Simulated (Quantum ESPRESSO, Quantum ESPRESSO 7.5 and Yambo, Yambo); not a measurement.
## Excitons of CaF2 (Fluorite) on ever denser meshes

Wanted: excitons and ε₂ of CaF2 (Fluorite), with cost.

Main program and level: Quantum ESPRESSO 7.5 and Yambo 5.3.0; PBE and many-body steps on it, plane waves.

**1. Starting point**

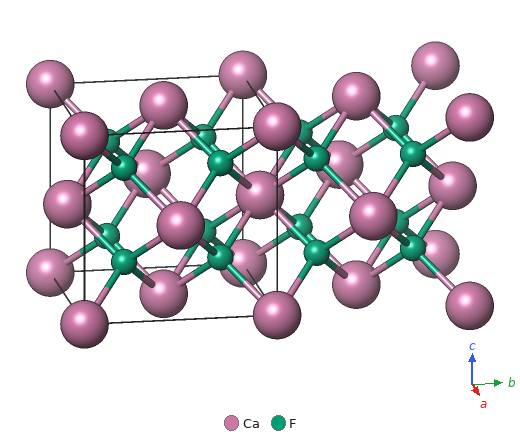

The starting structure, seen slightly off an axis (calcium pink, fluorine teal). 1×2×1 cells are drawn. This picture shows the conventional cell, with its axes. Some periodic images of atoms are drawn too.

Structure file:

```cif
data_structure
_symmetry_space_group_name_H-M 'Fm-3m'
_symmetry_Int_Tables_number 225
_cell_length_a 5.4620
_cell_length_b 5.4620
_cell_length_c 5.4620
_cell_angle_alpha 90.000
_cell_angle_beta 90.000
_cell_angle_gamma 90.000
_cell_volume 162.95
loop_
_atom_site_label
_atom_site_type_symbol
_atom_site_symmetry_multiplicity
_atom_site_Wyckoff_symbol
_atom_site_fract_x
_atom_site_fract_y
_atom_site_fract_z
_atom_site_occupancy
Ca1 Ca 4 a 0.00000 0.00000 0.00000 1
F1 F 8 c 0.25000 0.75000 0.75000 1
```

The cell and positions come from the Crystallography Open Database and are kept as given unless a step says otherwise.

**2. Empty states on the mesh, 4×4×4 mesh, 72 bands**

This step: Quantum ESPRESSO 7.5; DFT, PBE, plane waves, norm-conserving pseudopotentials.

The sums over transitions need many empty states on a uniform mesh; this step solves for them.

Input file pw.in:

```
&control
  calculation = 'nscf'
  prefix = 'x'
  outdir = 'o'
  pseudo_dir = 'pseudo'
/
&system
  ibrav = 0
  nat = 3
  ntyp = 2
  ecutwfc = 72.0
  nbnd = 72
  force_symmorphic = .true.
/
&electrons
  conv_thr = 1e-9
  electron_maxstep = 80
  diago_full_acc = .true.
  diago_thr_init = 5e-6
/
ATOMIC_SPECIES
  Ca 40.078 Ca.upf
  F 18.998 F.upf
CELL_PARAMETERS angstrom
  0.0000000000 2.7310000000 2.7310000000
  2.7310000000 0.0000000000 2.7310000000
  2.7310000000 2.7310000000 -0.0000000000
ATOMIC_POSITIONS crystal
  Ca 0.0000000000 0.0000000000 0.0000000000
  F 0.2500000000 0.2500000000 0.2500000000
  F 0.7500000000 0.7500000000 0.7500000000
K_POINTS automatic
  4 4 4 0 0 0
```

Run with:

```bash
> OMP_NUM_THREADS=1 mpirun -n 8 pw.x -nk 4 -in pw.in > pw.out
```

The program printed:

```text
Program PWSCF v.7.5 starts

     This program is part of the open-source Quantum ESPRESSO suite
     for quantum simulation of materials; please cite
         "P. Giannozzi et al., J. Phys.:Condens. Matter 21 395502 (2009);
         "P. Giannozzi et al., J. Phys.:Condens. Matter 29 465901 (2017);
         "P. Giannozzi et al., J. Chem. Phys. 152 154105 (2020);
     in publications or presentations arising from this work. More details at

     Atomic positions and unit cell read from directory:
     o/x.save/

     Message from routine setup:
[...]
k =-0.3536-0.3536 0.3536 (  2824 PWs)   bands (ev):

[...]
62.0817  62.0817  63.9110  63.9110  65.9999  67.5485  67.5917  67.5917
    68.3565  69.6073  69.6073  71.6329  72.0080  72.0080  72.9380  74.1633

          k = 0.3536 0.0000 0.0000 (  2858 PWs)   bands (ev):

     [... further k-points ...]

     highest occupied, lowest unoccupied level (ev):     3.3957   10.7279

     XML data file, pseudopotentials, collected wavefunctions

=------------------------------------------------------------------------------=
   JOB DONE.
=------------------------------------------------------------------------------=
```

The job ended after 2.4 s (8 MPI ranks of Arm Neoverse V2, shared host; peak memory 0.41 GiB; 18 s of CPU time).

This step gave:

```yaml
gap: 7.332 eV
k_of_the_valence_top: 0, -0.5, -0.5
k_of_the_conduction_bottom: 0, 0, 0
least_direct_gap: 7.585 eV
k_points_computed: 8
lowest_point_of_the_top_converged_band_above_the_valence_top: 69.7871 eV
```

On this mesh the gap is 7.332 eV.

The density comes from a self-consistent run that is not shown.

**3. Conversion and set-up**

This step: Yambo 5.3.0; conversion and set-up on PBE, plane waves, norm-conserving pseudopotentials.

The states are converted to the many-body program's format and the q mesh is built.

Run with:

```bash
> (cd o/x.save; p2y > p2y.log; mv SAVE ../..); yambo > setup.log
```

The program printed:

```text
 Yambo, version 5.3.0

 [02] CORE Variables Setup
 =========================

  [02.01] Unit cells
  ==================

  Cell kind             :  FCC
  Atoms in the cell     :  Ca  F
  number of Ca atoms    :  1
  number of F  atoms    :  2

  List of atomic masses
  Mass of Ca    :  40.07800
  Mass of F     :  18.99800

  List of atomic coordinates    : [cc]
  Ca1       :  0.000000  0.000000  0.000000  order 1
  F1       :  2.580421  2.580421  2.580421  order 2
  F2       :  7.741263  7.741263  7.741263  order 3

  Alat factors          :  5.160842  5.160842  5.160842 [a.u.]
[...]
==========================================

 IBZ Q-points                                      :   8
 BZ  Q-points                                      :   64

 K/Q-points units:
 rlu = crystal or reduced units; cc = cartesian coordinates; iku = interal k-units

 Q [1]          [rlu]:  0.000000  0.000000  0.000000
 Q [2]          [rlu]:  0.45732E-17  0.45732E-17  0.25000
 Q [3]          [rlu]: -0.91463E-17 -0.91463E-17 -0.50000
[...]
Q [7]          [rlu]: -0.34296E-17 -0.50000     -0.50000
 Q [8]          [rlu]:  0.250000 -0.500000 -0.250000

  [03.01] X indexes
  =================

   [03.01.01] Sigma indexes
   ========================

 [06] Game Over & Game summary
```

**4. Screening and self-energy, 4×4×4 mesh, 72 bands, screening to 129.3 eV**

G0W0 replaces the xc potential by the self-energy, built once from these orbitals. Only a window of levels is corrected, while the sums run over the empty bands that the input names.

This step: G0W0 on PBE, plane waves, norm-conserving pseudopotentials.

Input file gw1.in:

```
HF_and_locXC
gw0
dyson
ppa
em1d
rim_cut
RandQpts= 1000000
RandGvec= 1 RL
EXXRLvcs= 72 Ry
VXCRLvcs= 288 Ry
Chimod= "HARTREE"
% BndsRnXp
 1 | 72 |
%
NGsBlkXp= 9.5 Ry
% LongDrXp
 1 | 1 | 1 |
%
% GbndRnge
 1 | 72 |
%
DysSolver= "n"
ExtendOut
PPAPntXp= 27.21138 eV
% QPkrange
 7 | 7 | 11 | 14 |
 1 | 1 | 11 | 14 |
%
```

Run with:

```bash
> OMP_NUM_THREADS=1 mpirun -n 8 yambo -F gw1.in -J gw1 -C gw1 > gw1.log
```

The program printed:

```text
 Yambo, version 5.3.0

 [02] CORE Variables Setup
 =========================

  [... cell, symmetries and grids as in the set-up ...]

  [02.05] Energies & Occupations
  ==============================

  [X] === General ===
  [X] Electronic Temperature                        :  0.000000  0.000000 [eV K]
  [X] Bosonic    Temperature                        :  0.000000  0.000000 [eV K]
  [X] Finite Temperature mode                       : no
  [X] El. density                                   :  0.58914E+24 [cm-3]
[...]
QP @ state[ 1 ] b range                          :  11  14
   QP @ state[ 2 ] K range                          :   7   7
   QP @ state[ 2 ] b range                          :  11  14
   GF energies kind                                 : Perdew, Burke & Ernzerhof(X)+Perdew, Burke & Ernzerhof(C)
   GF WF`s kind                                     : Perdew, Burke & Ernzerhof(X)+Perdew, Burke & Ernzerhof(C)
   Xs energies kind                                 : Perdew, Burke & Ernzerhof(X)+Perdew, Burke & Ernzerhof(C)
   Xs WF`s kind                                     : Perdew, Burke & Ernzerhof(X)+Perdew, Burke & Ernzerhof(C)

 [11] Game Over & Game summary
```

This step gave:

```yaml
g0w0_gap_on_the_points_computed: 10.23 eV
starting_gap_on_the_mesh: 7.332 eV
k_of_the_valence_top: 0, -0.5, -0.5
k_of_the_conduction_bottom: 0, 0, 0
least_direct_g0w0_gap_on_the_computed_points: 10.55 eV
```

The gap on the mesh goes from 7.33 eV to 10.23 eV, a correction of +2.89 eV.

The gap opens by 2.893 eV; the next steps shift the empty bands rigidly by 2.966 eV, the correction at the start's least direct gap.

**5. Empty states on the mesh, 4×4×4 mesh, 21 bands**

This step: Quantum ESPRESSO 7.5; DFT, PBE, plane waves, norm-conserving pseudopotentials.

Changes to pw.in since step 2:

```diff
@@ -11,3 +11,3 @@
   ecutwfc = 72.0
-  nbnd = 72
+  nbnd = 21
   force_symmorphic = .true.
```

Run with:

```bash
> OMP_NUM_THREADS=1 mpirun -n 8 pw.x -nk 4 -in pw.in > pw.out
```

The program printed:

```text
[banner, memory and clock lines left out]
Program PWSCF v.7.5 starts

     Atomic positions and unit cell read from directory:
     o/x.save/

     Message from routine setup:
     using ibrav=0 with symmetry is DISCOURAGED, use correct ibrav instead

     bravais-lattice index     =            0
     lattice parameter (alat)  =       7.2985  a.u.
     unit-cell volume          =     274.9107 (a.u.)^3
     number of atoms/cell      =            3
     number of atomic types    =            2
     number of electrons       =        24.00
[...]
-32.6190 -16.5706 -15.8567 -13.5871 -13.5871 -13.3209   1.5574   1.5574
     1.7289   2.5891   2.8912   2.8912  12.0244  12.6939  12.6939  14.2475
    14.4930  14.4930  18.3987  21.5971  21.5971

          k =-0.3536-0.3536 0.3536 (  2824 PWs)   bands (ev):

   -32.6025 -16.5926 -16.1142 -13.6077 -13.6077 -13.0645   1.8992   1.8992
     2.1193   2.1678   2.5659   2.5659  12.7983  12.7983  13.1650  14.1626
    14.3598  14.3598  17.1631  23.2394  23.2394

          k = 0.3536 0.0000 0.0000 (  2858 PWs)   bands (ev):

     [... further k-points ...]

     highest occupied, lowest unoccupied level (ev):     3.3957   10.7279

     XML data file, pseudopotentials, collected wavefunctions
```

Wall time 1.1 s (8 MPI ranks); peak memory 0.05 GiB.

Numbers from this step:

```yaml
gap: 7.332 eV
k_of_the_valence_top: 0, -0.5, -0.5
k_of_the_conduction_bottom: 0, 0, 0
least_direct_gap: 7.585 eV
k_points_computed: 8
lowest_point_of_the_top_converged_band_above_the_valence_top: 15.73 eV
```

On this mesh the gap is 7.332 eV.

**6. Conversion and set-up**

This step: Yambo 5.3.0; conversion and set-up on PBE, plane waves, norm-conserving pseudopotentials.

Run with:

```bash
> (cd o/x.save; p2y > p2y.log; mv SAVE ../..); yambo > setup.log
```

The program printed:

```text
 Yambo, version 5.3.0

 [02] CORE Variables Setup
 =========================

  [02.01] Unit cells
  ==================

  Cell kind             :  FCC
  Atoms in the cell     :  Ca  F
  number of Ca atoms    :  1
  number of F  atoms    :  2

  List of atomic masses
  Mass of Ca    :  40.07800
  Mass of F     :  18.99800

  List of atomic coordinates    : [cc]
  Ca1       :  0.000000  0.000000  0.000000  order 1
  F1       :  2.580421  2.580421  2.580421  order 2
  F2       :  7.741263  7.741263  7.741263  order 3

  Alat factors          :  5.160842  5.160842  5.160842 [a.u.]
[...]
==========================================

 IBZ Q-points                                      :   8
 BZ  Q-points                                      :   64

 K/Q-points units:
 rlu = crystal or reduced units; cc = cartesian coordinates; iku = interal k-units

 Q [1]          [rlu]:  0.000000  0.000000  0.000000
 Q [2]          [rlu]:  0.45732E-17  0.45732E-17  0.25000
 Q [3]          [rlu]: -0.91463E-17 -0.91463E-17 -0.50000
[...]
Q [7]          [rlu]: -0.34296E-17 -0.50000     -0.50000
 Q [8]          [rlu]:  0.250000 -0.500000 -0.250000

  [03.01] X indexes
  =================

   [03.01.01] Sigma indexes
   ========================

 [06] Game Over & Game summary
```

[end of part 1 of 5]

[Paths, hosts, dates, memory and timing lines, banners, echoed tables and standing remarks are left out of the program output.]

[Logs are printed without paths, hosts, clocks, repeated set-up lines and the standing remarks that a program may print on its own settings, such as how far it seeks lower states.]

[Runs of the session that timed out or met a known fault of the program may be left out.]

[Hosts, paths, dates, database ids (printed as entryN), source tags and the programs' standing remarks are cut or masked in the printed files.]
